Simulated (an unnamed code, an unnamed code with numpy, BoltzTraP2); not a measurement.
# InP: hole mobility, acoustic against temperature, fitted and tested on a withheld row

The database entry behind the starting cell differs from later determinations by our own check (0.1 to 0.3 % short, probably kX units), so it need not match the best structure at ambient conditions.

System: InP, 1 In and 1 P in the cell, space group F-43m. Cell as run: a = 4.144, b = 4.144, c = 4.144 Å, angles 60.0, 60.0, 60.0°, 2 atoms. From the study “InP: polar coupling, polarons and model mobilities”.

Method: DFT PBEsol, scalar-relativistic, plane waves, PAW (unnamed code). Settings shared by all rows: cutoff 420 eV. The relaxation-time mobilities include in-scattering, computed again from the inputs after a first pass without it. The continuum model cannot tell whether a carrier traps itself on a few atoms, as holes do in many halides and oxides. Two models stand side by side: the polaron model dresses the carrier and counts polar modes alone, while the relaxation-time model keeps the bare mass and adds acoustic and impurity scattering, so their mobilities need not agree. Hellwarth's formula also reads low where kT is well under the phonon energy, by about 3kT/2ħω. These are closed-form models on parabolic, isotropic bands, good for trends.

Models at n = N_ionised = 1e16 cm^-3; no intervalley or optical deformation scattering.

The table, with one value held back:

| temperature (K) | hole mobility, acoustic (cm²/Vs) |
| --- | --- |
| 100 | 3830 |
| 150 | 2080 |
| 200 | 1350 |
| 300 | ? |
| 400 | 478 |
| 500 | 342 |
| 700 | 207 |

**Question.** What hole mobility, acoustic should the row at temperature = 300 K hold? Fit a suitable law to the other rows.

**Law.** Phonon-limited mobilities often follow a power of the temperature over a limited range, a straight line of ln μ against ln T. Only rows from 200 K up are used. In symbols, ln μ = c0 + c1 ln T, with hole mobility, acoustic in cm²/Vs.

**Fit.** Least squares on 4 rows: the means are 6.01388 for ln T and 6.13625 for ln μ; the sums about the means are Sxx = 0.841449 and Sxy = -1.25979. So c1 = Sxy/Sxx = -1.4972 and c0 = 6.13625 − c1 × 6.01388 = 15.14.

| temperature (K) | ln T | ln μ | computed | fit | computed − fit |
| --- | --- | --- | --- | --- | --- |
| 200 | 5.2983 | 7.2079 | 1350 | 1349.4 | 0.6 |
| 400 | 5.9915 | 6.1696 | 478 | 478.0 | 0.0 |
| 500 | 6.2146 | 5.8348 | 342 | 342.2 | -0.2 |
| 700 | 6.5511 | 5.3327 | 207 | 206.8 | 0.2 |

The exponent is c1 = -1.5, so μ goes as T^-1.5 over this range. This recovers the T^(−3/2) law that the deformation-potential formula has built in.

**Prediction.** At temperature = 300 K, ln T = 5.7038, the fit gives ln μ = 6.6003, so the law predicts 735.3 cm²/Vs. The computed value is 737 cm²/Vs, 1.7 above the prediction (0.2 % of it). The row lies between fitted rows, so this is an interpolation.

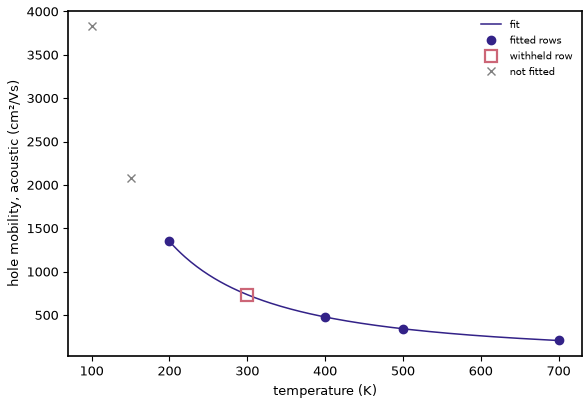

The rows, the fitted law and the withheld row.

Wall times in the study that this comes from, which may hold more runs than are used here (PBEsol, InP, 2 atoms), all on 4 threads of Arm Neoverse V2, shared host:

| program | run | k-mesh | cutoff | dense mesh | runs | wall time |
| --- | --- | --- | --- | --- | --- | --- |
| unnamed code | SCF | 6×6×6 | 420 eV | – | 1 | 0.47 s |
| unnamed code | SCF | 8×8×8 | 420 eV | – | 1 | 0.81 s |
| unnamed code | SCF, dense-mesh levels and bands, from a saved state | 8×8×8 | 420 eV | 20×20×20 | 1 | 3.8 s |
| unnamed code | SCF and states at listed k-points, from a saved state | 8×8×8 | 420 eV | – | 1 | 2.4 s |
| BoltzTraP2 | BoltzTraP2 interpolation and integration | – | – | 20×20×20 | 1 | 5.5 s |
| unnamed code | SCF and states at listed k-points | 6×6×6 | 420 eV | – | 4 | 0.69 to 1.1 s each |
| unnamed code | relaxation of atoms and states at listed k-points | 6×6×6 | 420 eV | – | 2 | 2.1 to 2.7 s each |
| unnamed code | DFPT phonons | 8×8×8 | 420 eV | – | 1 | 14 s |

[Hosts, paths, dates, database ids (printed as entryN), source tags and the programs' standing remarks are cut or masked in the printed files.]
